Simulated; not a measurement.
**MgAg2Br2O8: valence-band photoemission**

What would valence photoemission of MgAg2Br2O8 look like, and what sets its shape? Spin–orbit coupling is left out of the bands throughout.

Calculated with an electronic-structure code; DFT, PBE, plane-wave PAW, default files, scalar-relativistic, in the first sound run; inputs show where later runs differ.

**1. The structure**

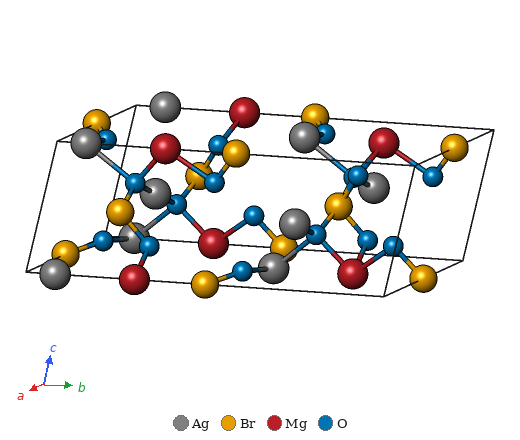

Start, viewed slightly off an axis; silver grey, bromine orange, magnesium red, oxygen blue. This picture shows the conventional cell, with its axes. Bonds to atoms that aren't drawn are left out. Some periodic images of atoms are drawn too.

Coordinates:

```cif
data_structure
_symmetry_space_group_name_H-M 'P 1'
_symmetry_Int_Tables_number 1
_cell_length_a 8.2407
_cell_length_b 8.2407
_cell_length_c 5.4253
_cell_angle_alpha 105.079
_cell_angle_beta 105.079
_cell_angle_gamma 126.021
_cell_volume 244.17
loop_
_atom_site_label
_atom_site_type_symbol
_atom_site_fract_x
_atom_site_fract_y
_atom_site_fract_z
_atom_site_occupancy
Ag1 Ag 0.29199 0.70801 0.50000 1
Ag2 Ag 0.91859 0.08141 0.00000 1
Br3 Br 0.78002 0.21998 0.50000 1
Br4 Br 0.49979 0.50021 0.00000 1
Mg5 Mg 0.69710 0.30290 0.00000 1
O6 O 0.58088 0.71349 0.92736 1
O7 O 0.96029 0.37943 0.32763 1
O8 O 0.53497 0.10966 0.20351 1
O9 O 0.40842 0.26411 0.71973 1
O10 O 0.73589 0.59158 0.28027 1
O11 O 0.89034 0.46503 0.79649 1
O12 O 0.62057 0.03971 0.67237 1
O13 O 0.28651 0.41912 0.07264 1
```

**2. Self-consistent run, DOS and bands**

First the ground state, then the DOS by atom and shell, which the cross sections turn into spectra. The DOS is taken on a denser mesh than the density.

input.yaml

```yaml
crystal:
  lattice:
    - [3.7398469043, -7.34318528, 0.0]
    - [3.7398469043, 7.34318528, 0.0]
    - [-3.109923452, 0.0, 4.4454482774]
  atoms:
    - { symbol: Ag, position: [0.2919924, 0.7080076, 0.5] }
    - { symbol: Ag, position: [0.91859067, 0.08140933, 0.0] }
    - { symbol: Br, position: [0.78002093, 0.21997907, 0.5] }
    - { symbol: Br, position: [0.49978575, 0.50021425, 0.0] }
    - { symbol: Mg, position: [0.69709757, 0.30290243, 0.0] }
    - { symbol: O, position: [0.58087718, 0.71348918, 0.92735913] }
    - { symbol: O, position: [0.960289, 0.37942687, 0.32763353] }
    - { symbol: O, position: [0.53497365, 0.10966392, 0.20351149] }
    - { symbol: O, position: [0.40841537, 0.26410555, 0.71972533] }
    - { symbol: O, position: [0.73589445, 0.59158463, 0.28027467] }
    - { symbol: O, position: [0.89033608, 0.46502635, 0.79648851] }
    - { symbol: O, position: [0.62057313, 0.039711, 0.67236647] }
    - { symbol: O, position: [0.28651082, 0.41912282, 0.07264087] }
kpoints:
  mp_grid: { grid: [4, 4, 6] }
  band_path:
    path:
      - [[0.0, 0.0, 0.0], [-0.5, 0.5, 0.0], [-0.5, 0.5, 0.5], [0.0, 0.0, 0.5], [0.0, 0.0, 0.0]]
      - [[-0.5, 0.0, 0.5], [0.0, 0.0, 0.0], [-0.5, 0.0, 0.0]]
    npoints: 10
scf:
  occupations: { method: fermi_dirac, width: 0.02 }
  n_extra_bands: 30
hamiltonian:
  xc: pbe
  pseudopotentials: { kind: paw }
output:
  forces: true
  stress: true
  dos:
    projected: true
    de: 0.05
    e_range: [-36, 12]
    nscf_kmesh: { grid: [8, 8, 10] }
  fatbands: true
```

On the command line:

```console
$ dft run input.yaml --threads 4 --pin off --max-ram 8192MiB --backend cpu --events-out ev --progress --plain --runs-dir out
```

Numbers of over 12 decimals in the logs are rounded to 6 here.

The program printed:

```text
scf.n_extra_bands = 30 over 55 filled bands (N_el = 110.0): the run solves 85 bands
Engine: dft, x86_64-unknown-linux-gnu
Pseudopotentials: kind: paw
Pseudopotential: Ag, paw, valence charge 19, recommended cutoff 420 eV (normal), Ag.paw
Pseudopotential: Br, paw, valence charge 7, recommended cutoff 420 eV (normal), Br.paw
Pseudopotential: Mg, paw, valence charge 10, recommended cutoff 420 eV (normal), Mg.paw
Pseudopotential: O, paw, valence charge 6, recommended cutoff 420 eV (normal), O.paw
Functional definition: PBE
  parameter kappa = 0.804
  parameter beta = 0.066725
  exchange = pbe_x(kappa = kappa, mu = beta*pi^2/3)
  correlation = pbe_c(beta = beta)
Crystal: 13 atoms, lattice volume = 244.165 Å³
Basis set: ecut = 420 eV, 4777 PW (Γ), exchange–correlation on 120×120×80 points (8 copies of the dense FFT grid, shifted against one another)
Bands: 85, of which v1, the nominal top of the filled ones, is band 55 counted from 1 (54 counted from 0)
Symmetry: 2 space group operations
Space group: C2 (ITA 5), of the structure as read, at distance tolerance 6.3e-5 Å
k-points: 34 of 96 (time reversal used)
Non-local potential: Ag, projectors of the file, l = 0: 3, l = 1: 2, l = 2: 2, l = 3: 1
Non-local potential: Br, projectors of the file, l = 0: 2, l = 1: 2, l = 2: 2
Non-local potential: Mg, projectors of the file, l = 0: 3, l = 1: 2, l = 2: 1
Non-local potential: O, projectors of the file, l = 0: 2, l = 1: 2, l = 2: 1
PAW form: soft (Blöchl's): semilocal exchange-correlation on the pseudo side does not see the compensation charge
PAW one-centre angular grid: Ag, 590 points (default); XC on 64 Gauss nodes
PAW one-centre angular grid: Br, 110 points (default); XC on 64 Gauss nodes
PAW one-centre angular grid: Mg, 110 points (default); XC on 64 Gauss nodes
PAW one-centre angular grid: O, 110 points (default); XC on 64 Gauss nodes
Initial density: superposition of atomic densities (neutral atoms: chi_scale 0, normalization atom), corrected by the library's trained network
Initial wavefunctions: pseudopotential atomic-orbital guess
Functional: x = pbe(κ = 0.804, μ = 0.219515), c = pbe(β = 0.066725)
SCF iter   1: F=—  HF=-27193.252087 eV  |F-HF|=—  |Δ(HF+E_count)|=         —  Δρ=8.44e-3  dr2=2.63e-1  ethr=1.77e-3  ⟨swp⟩=8.9  Hψ=16049  notcnv=0  defer=108
preconditioner: auto → Resta (q_TF=auto, 2.389 Å⁻¹)  ε∞=3.0  [insulator: Δε(μ)=1.427 eV  Ē_g=15.412 eV  σ=0.020 eV  W_gap=1.00  n_scr=52 (ndim 8)  ℏωp=22.0 eV  f_vac=0.274  D(μ)=0.00/eV (n_scr^D=0)  ε∞_Penn≈3.0]
SCF iter   2: F=—  HF=-27193.191328 eV  |F-HF|=—  |Δ(HF+E_count)|=   6.08e-2  Δρ=4.51e-3  dr2=4.50e-2  ethr=2.39e-4  ⟨swp⟩=2.1  Hψ=4627  notcnv=0  defer=743
SCF iter   3: F=—  HF=-27193.181860 eV  |F-HF|=—  |Δ(HF+E_count)|=   9.47e-3  Δρ=1.96e-3  dr2=1.59e-2  ethr=4.09e-5  ⟨swp⟩=2.0  Hψ=3544  notcnv=0  defer=743
SCF iter   4: F=—  HF=-27193.178128 eV  |F-HF|=—  |Δ(HF+E_count)|=   3.73e-3  Δρ=1.11e-3  dr2=3.54e-3  ethr=1.44e-5  ⟨swp⟩=2.0  Hψ=3737  notcnv=0  defer=743
SCF iter   5: F=—  HF=-27193.177557 eV  |F-HF|=—  |Δ(HF+E_count)|=   5.71e-4  Δρ=4.12e-4  dr2=3.91e-4  ethr=3.22e-6  ⟨swp⟩=2.0  Hψ=3679  notcnv=0  defer=743
SCF iter   6: F=—  HF=-27193.177612 eV  |F-HF|=—  |Δ(HF+E_count)|=   5.48e-5  Δρ=1.82e-4  dr2=8.18e-5  ethr=3.56e-7  ⟨swp⟩=2.1  Hψ=4318  notcnv=0  defer=738
SCF iter   7: F=—  HF=-27193.177372 eV  |F-HF|=—  |Δ(HF+E_count)|=   2.41e-4  Δρ=1.01e-4  dr2=2.62e-5  ethr=7.44e-8  ⟨swp⟩=2.0  Hψ=3467  notcnv=0  defer=738
SCF iter   8: F=—  HF=-27193.177373 eV  |F-HF|=—  |Δ(HF+E_count)|=   1.03e-6  Δρ=3.13e-5  dr2=2.66e-6  ethr=2.38e-8  ⟨swp⟩=2.0  Hψ=3372  notcnv=0  defer=738
SCF iter   9: F=—  HF=-27193.177374 eV  |F-HF|=—  |Δ(HF+E_count)|=   1.77e-6  Δρ=1.50e-5  dr2=6.04e-7  ethr=2.42e-9  ⟨swp⟩=2.0  Hψ=3428  notcnv=0  defer=738
SCF iter  10: F=-27193.177375 eV  HF=-27193.177375 eV  |F-HF|=6.51e-8  |Δ(HF+E_count)|=   2.65e-7  Δρ=4.63e-6  dr2=5.38e-8  ethr=9.09e-11  ⟨swp⟩=11.8  Hψ=16810  notcnv=0
SCF 1 converged in 10 iterations: F = -27193.177375 eV  dr2 = 5.38e-8
  greatest PAW one-centre occupation: 1.000 electrons in one spin orbital (limit 2), on the Ag atom at site 0 (counted from 0), in its partial waves of l = 0
NSCF: frozen V_eff on 62 k-points
NSCF: frozen V_eff on 186 k-points
SCF converged after 10 iterations
Free energy (F): -27193.177375 eV
Harris-Foulkes:  -27193.177375 eV  (|F-HF|=6.51e-8)
Internal energy: -27193.177375 eV  (E = F + TS)
E sigma→0 (E₀):  -27193.177375 eV
Fermi energy:    3.944236 eV
--- Per-component energies (eV) ---
  E_band       = -1607.043661
  E_kinetic    = 2783.580198
  E_local      = -14935.275697  (includes V_loc(G=0)·N_el)
  E_nonlocal   = 784.851533
  E_hartree    = 6188.274346
  E_xc         = -1505.020550
  E_vxc        = -1451.717588  (∫ρ·V_xc dr)
  E_paw        = -13858.515480  (= ΣΔE_a)
  E_vpaw       = -1165.054506  (= ΣTr[D̂ρ^β])
  E_aug_tail   = 0.019468  (compensation charges beyond the density's cutoff)
  E_ewald      = -6651.091193
  E_smearing   = -0.000000  (= −TS)
  E_closure    = 0.000000  (closes the sum)
  Σ components = -27193.177375   (vs F -27193.177375, Δ=0.00e0)
--- Forces (eV/Å), atoms counted from 1 ---
  atom   1  Ag     0.00000000     0.04299041    -0.00000000
  atom   2  Ag     0.00000000     0.05037429    -0.00000000
  atom   3  Br     0.00000000     0.23692493    -0.00000000
  atom   4  Br     0.00000000    -0.03197154     0.00000000
  atom   5  Mg     0.00000000    -0.04716616     0.00000000
  atom   6  O     -0.17432625    -0.15415641     0.04318518
  atom   7  O      0.08558593    -0.03549346     0.01182758
  atom   8  O      0.06807467    -0.07637600     0.14624864
  atom   9  O      0.02616928     0.14048039     0.17721090
  atom  10  O     -0.02616928     0.14048039    -0.17721090
  atom  11  O     -0.06807467    -0.07637600    -0.14624864
  atom  12  O     -0.08558593    -0.03549346    -0.01182758
  atom  13  O      0.17432625    -0.15415641    -0.04318518
  max |Σ_I F_I| component: 6.10e-5 eV/Å
--- Stress (GPa, compression-positive) ---
       -0.364202      -0.000000       0.067899
       -0.000000      -0.164715      -0.000000
        0.067900      -0.000000       0.306149
  P = ⅓ Tr σ = -0.0743 GPa (-0.743 kbar)
--- Band table (eV; the first three rows and the last of 34) ---
  k-point 0: bands = [... 51 lower, 1.9928, 2.7304, 3.1139, 3.2420, 4.4661, 6.5667, 6.6904, 6.9171, ... 26 higher]
  k-point 1: bands = [... 51 lower, 2.0881, 2.7582, 3.0980, 3.3437, 4.4750, 6.6065, 6.6726, 6.8979, ... 26 higher]
  k-point 2: bands = [... 51 lower, 2.2539, 2.7297, 3.0399, 3.4446, 4.5377, 6.5673, 6.7958, 6.9443, ... 26 higher]
  k-point 33: bands = [... 51 lower, 2.4091, 2.6279, 2.9926, 3.4264, 4.7274, 6.5510, 6.7597, 6.9432, ... 26 higher]
```

Elapsed: 2.5 min, on 4 threads of AMD EPYC 7B13 (Zen 3), shared host; peak memory 2.1 GiB.

In the SCF lines HF is the Harris–Foulkes energy and dr2 the Hartree energy of the density residual, in eV; the loop may stop once dr2 is under the threshold and the program's other checks hold. Hψ counts applications of the Hamiltonian.

This step gave:

```
free energy                                    : -27193.1774 eV
Fermi energy                                   : 3.944 eV
symmetry operations                            : 2
pressure                                       : -0.07426 GPa
gap on the k-mesh                              : 0.9715 eV
zero of energy                                 : valence-band maximum
share of occupied states in no projected shell : 0.0104 of the occupied states in the window
gap on the path                                : 0.961 eV
least direct gap on the path                   : 1.086 eV
valence top on path                            : 0 eV
```

Electronic bands along the path, in eV, zero at the valence-band maximum; v1 is the highest filled band, c1 the lowest empty one:

```csv
point,v4,v3,v2,v1,c1,c2,c3,c4
Γ,-1.46,-0.72,-0.34,-0.21,1.01,3.11,3.24,3.46
Y,-1.47,-0.68,-0.32,-0.05,1.07,3.11,3.14,3.41
M,-1.04,-0.83,-0.46,-0.03,1.27,3.10,3.31,3.49
A,-1.06,-0.80,-0.45,0.00,1.13,3.09,3.42,3.44
Γ,-1.46,-0.72,-0.34,-0.21,1.01,3.11,3.24,3.46
jump to L2,-1.18,-1.16,-0.33,-0.28,1.11,2.62,3.45,3.48
Γ,-1.46,-0.72,-0.34,-0.21,1.01,3.11,3.24,3.46
V2,-1.24,-0.84,-0.60,-0.17,1.12,3.00,3.19,3.62
```

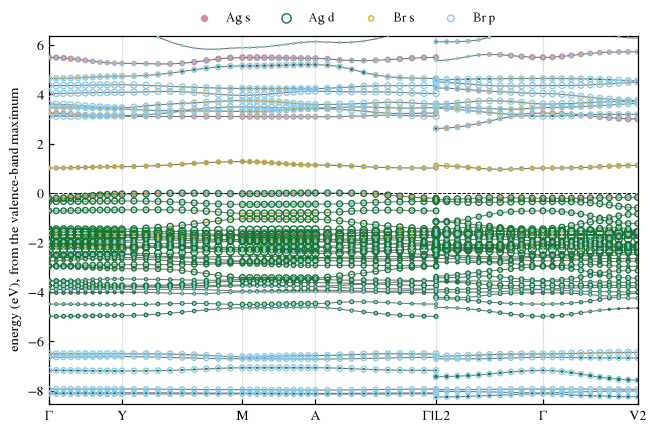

Electronic bands along the path; dots are coloured as in the legend, and their area grows with the weight.

The DOS has structure finer than the step of the table below, so its rows give means over 2.5 eV, whole bins alone (the curve runs from -26.1 to 12.5 eV). Peaks (eV: height): total -24.64: 20, -2.64: 21.7, -2.24: 24.3, -1.64: 21.3; O 2p -4.04: 14.5, -3.84: 14.4, -2.64: 17.5, -2.14: 10.7; Ag 4d -2.24: 15.7, -1.64: 15.7, -1.24: 3.91, -0.14: 3.61; Br 4p -7.94: 6.06, -6.54: 5.45, 3.46: 5.56, 3.66: 5.73; O 2s -20.04: 14.6, -19.84: 15.1, -19.64: 15.6, -17.24: 13.4.

* holds the states left over by the projection beside any projected weight of its own, shared among the starred shells. Table of DOS by E, zero at the valence-band maximum; means over each step; 7 of 10 lines; values in states/eV/cell:

```csv
E (eV),total,O 2p,Ag 4d,Br 4p,O 2s,Ag 5s,Br 4s
-22.5,0.800,0.0896,7.9e-4,0.0210,0.324,0.00530,0.339
-20.0,2.92,0.0986,0.00268,0.566,2.21,0.00887,6.3e-4
-17.5,1.88,0.0162,0.0206,0.175,1.61,0.0332,0.00426
-15.0,0,0,0,0,0,0,0
-12.5,1.60,0.239,0.00778,0.0492,0.819,0.00879,0.451
-10.0,0,0,0,0,0,0,0
-7.5,4.80,2.43,0.0732,1.53,0.645,0.0340,0.00833
-5.0,4.24,3.44,0.500,0.0575,0.0294,0.0558,0.00473
-2.5,14.5,7.99,6.06,0.102,0.0582,0.0829,0.0481
0.0,3.59,1.75,1.24,0.0507,0.0359,0.210,0.207
2.5,3.15,1.15,0.0261,0.972,0.153,0.491,0.108
5.0,3.74,1.19,0.0497,1.05,0.116,0.512,0.0337
7.5,3.65,0.174,0.00749,0.0492,0.0304,0.115,0.0111
10.0,5.68,0.107,0.00266,0.0334,0.0130,0.0228,0.00646
```

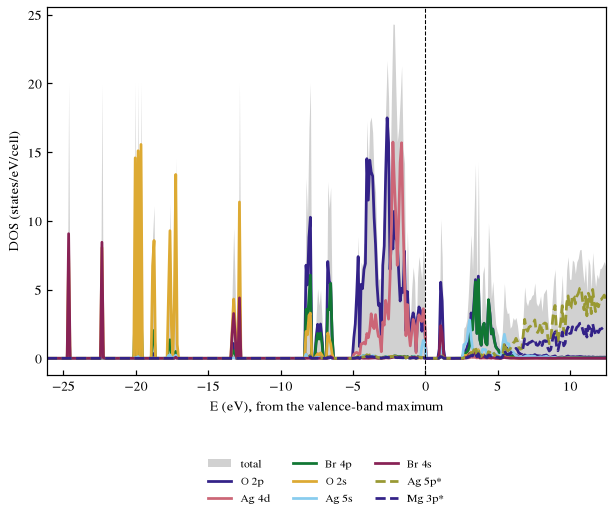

DOS against E.

Sums over each group's atoms; a table of it gives point samples, which can step over narrow peaks. The DOS of the group by E, zero at the valence-band maximum; values in states/eV:

```csv
E (eV),O: O 2p,Ag: Ag 4d,Br: Br 4p,O: O 2s,Ag: Ag 5s,Br: Br 4s,Mg: Mg 3s
-22.5,0,0,0,0,0,0,0
-20.0,0.357,0.0138,2.06,7.40,0.0456,0.00368,0.0376
-17.5,0.0122,0.0210,0.238,1.63,0.0283,1.9e-4,0.0123
-15.0,0,0,0,0,0,0,0
-12.5,0,0,0,0,0,0,0
-10.0,0,0,0,0,0,0,0
-7.5,1.87,0.264,1.36,0.234,0.0628,4.1e-4,0.00171
-5.0,0.851,0.144,0.0115,0.0155,0.0230,0.00225,0.0643
-2.5,11.4,4.28,0.0828,0.0700,0.0533,0.0291,0.0191
0.0,1.48,1.81,0.0283,0.0326,0.686,0.0209,0.00687
2.5,0.00401,1.5e-4,0.00298,0.00183,0.00813,2.5e-5,6.5e-5
5.0,0.637,0.0156,0.603,0.0477,0.233,0.00290,0.00875
7.5,0.238,0.00958,0.0724,0.0414,0.155,0.0188,0.536
10.0,0.129,0.00391,0.0386,0.0176,0.0255,0.0100,0.154
```

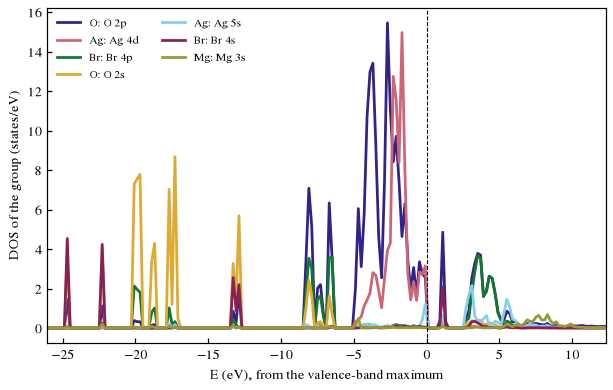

DOS of the group, plotted against E.

This run's widths, added to any smearing of the DOS itself: Gaussian 0.35 eV, Lorentzian 0.2 eV plus 0.08 an eV of depth. Intensity against binding energy, zero at the valence-band maximum; values in % of the maximum within 13 eV:

```csv
binding energy (eV),21.2 eV,150 eV,1486.7 eV,8047.8 eV
0.0,19.8,20.1,19.5,24.7
2.5,94.2,99.2,64.4,64.2
5.0,18.8,21.9,6.01,7.85
7.5,23.6,25.7,9.41,20.8
10.0,2.22,3.79,1.52,3.91
12.5,-,13.3,6.22,23.9
15.0,-,5.14,2.33,6.89
17.5,-,22.8,9.52,20.0
20.0,-,25.9,11.3,25.4
22.5,-,9.01,4.89,20.9
25.0,-,5.90,3.36,16.3
```

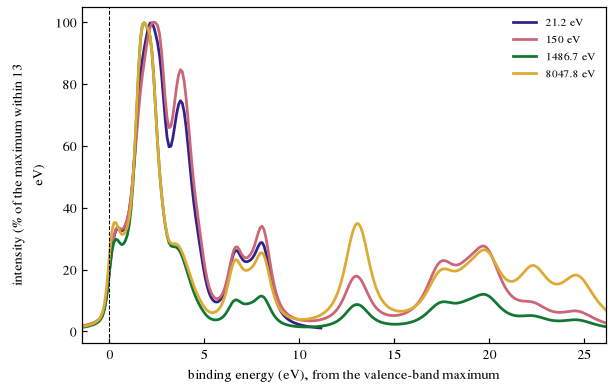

Intensity against binding energy.

Maxima picked by a test of local sharpness, so broad peaks and shoulders can be missing; peaks within 0.45 eV of a curve's cut are left out. Valence peaks, by row:

```csv
photon energy (eV),binding energy (eV),height (% of the maximum within 13 eV),main shell,its share (%)
21.2,8.01,28.85,O 2p,60.44
21.2,6.66,26.31,O 2p,56.46
21.2,3.76,74.68,O 2p,85.4
21.2,2.21,100,O 2p,58.61
21.2,0.4102,33.24,O 2p,60.03
150,19.66,27.63,O 2s,91.94
150,17.61,22.95,O 2s,94.71
150,13.01,17.94,O 2s,72.14
150,8.01,34.08,O 2p,61.64
150,6.66,27.44,O 2p,65.18
150,3.76,84.79,O 2p,90.41
150,2.31,100,O 2p,73.4
150,0.4102,33.75,O 2p,71.09
1487,19.71,12.01,O 2s,78.45
1487,13.06,8.729,O 2s,54.75
1487,8.01,11.47,Br 4p,51.43
1487,6.66,10.24,Br 4p,57.19
1487,1.81,100,Ag 4d,96.34
1487,0.3602,29.89,Ag 4d,92.3
8048,24.56,18.25,Br 4s,80.65
8048,22.31,21.35,Br 4s,71.36
8048,19.71,26.41,O 2s,67.37
8048,17.66,20.25,O 2s,75.05
8048,13.06,34.98,Br 4s,69.99
8048,8.01,25.55,Br 4p,63.63
8048,6.66,23.29,Br 4p,69.3
8048,1.81,100,Ag 4d,92.19
8048,0.2602,35.43,Ag 4d,73.01
```

The intensity has structure finer than the step of the table below, so its rows give means over 2.5 eV, whole bins alone (the curve runs from -26.1 to 1.46 eV). Peaks (eV: height): Ag L-beta2 -1.94: 100.0; Br K-beta valence -19.44: 39.7, -7.34: 100.0; Br K-beta valence, E along x -19.34: 37.5, -7.64: 105; Br K-beta valence, E along y -19.94: 34.4, -6.84: 109; Br K-beta valence, E along z -19.14: 49.2, -7.44: 91.9.

Shapes are the site's partial DOS without matrix elements, which overweights lines from ligand s bands. Intensity against emission energy less the core level's binding energy, zero at the valence-band maximum; means over each step; 7 of 11 lines; values in % of the unpolarised maximum:

```csv
emission energy less the core level's binding energy (eV),Ag L-beta2,Br K-beta valence,"Br K-beta valence, E along x","Br K-beta valence, E along y","Br K-beta valence, E along z",Br L3-N1,"Mg L2,3"
-22.5,0.596,16.6,15.0,18.3,16.4,73.2,12.1
-20.0,0.836,35.8,33.7,32.0,41.6,28.9,11.5
-17.5,1.19,28.8,30.9,22.0,33.6,15.4,13.1
-15.0,1.53,16.4,16.6,17.4,15.1,37.4,5.34
-12.5,2.29,17.8,16.7,22.0,14.8,74.2,10.3
-10.0,4.05,40.8,44.6,40.6,37.2,15.8,1.92
-7.5,9.18,91.6,94.1,96.8,83.9,6.93,10.2
-5.0,30.0,50.0,44.1,63.4,42.5,6.06,52.3
-2.5,85.2,22.8,21.0,29.7,17.8,13.6,23.2
0.0,51.1,11.7,10.1,16.5,8.47,9.88,10.1
```

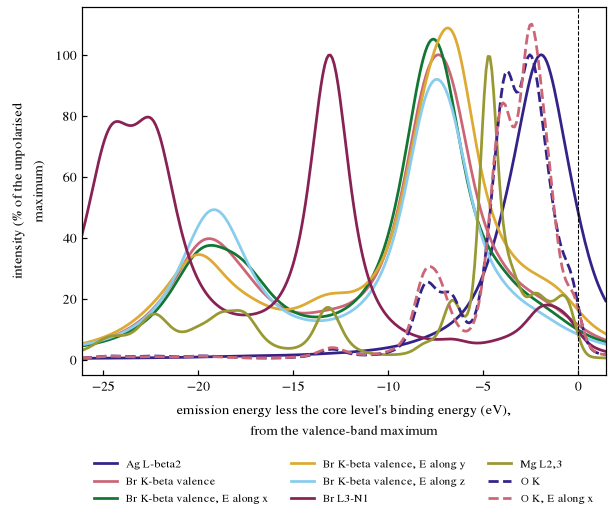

Intensity, plotted against emission energy less the core level's binding energy.

(Continued in part 2 of 3.)

[Logs are printed without paths, hosts, clocks, repeated set-up lines and the standing remarks that a program may print on its own settings, such as how far it seeks lower states.]

[Hosts, paths, dates, database ids (printed as entryN), source tags and the programs' standing remarks are cut or masked in the printed files.]

[Maps of the electrostatic potential energy from the program leave out the sawtooth potential of an applied field or a dipole correction, so their vacuum need not be flat; work functions include it.]

[Peak lists hold at most the 14 tallest peaks of each spectrum; further lines can be left out.]
